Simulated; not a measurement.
# Relaxation around Ba on the Mg site in MgF₂

Ba on the Mg site in MgF₂, a crystal with space group P4₂/mnm: neutral, in a supercell of 72 atoms. The atoms were relaxed with PBEsol.

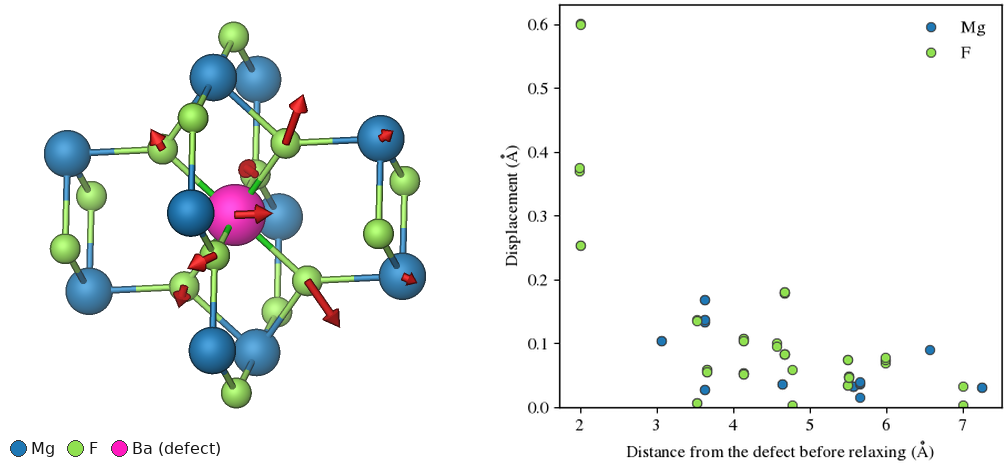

Left: the surroundings of the defect before relaxing, with arrows 2 times as long as the displacements. Right: how far each other atom moves.

The nearest neighbours of the Ba atom are six F. Their distance from it grows from 2.00 to 2.42 Å on average. They don't all do so alike: afterwards they lie between 2.37 and 2.51 Å away. Ba itself leaves the site's centre by 0.40 Å. The largest displacement of another atom is 0.60 Å; beyond 4.6 Å, half the shortest distance between a defect and its periodic image, no atom moves by more than 0.18 Å.

Cost of the run (relaxation of atoms, PBEsol, BaMg23F48, 72 atoms, k-mesh 1×1×1, cutoff 420 eV): 71 s of wall time on 4 threads of Arm Neoverse V2, shared host.
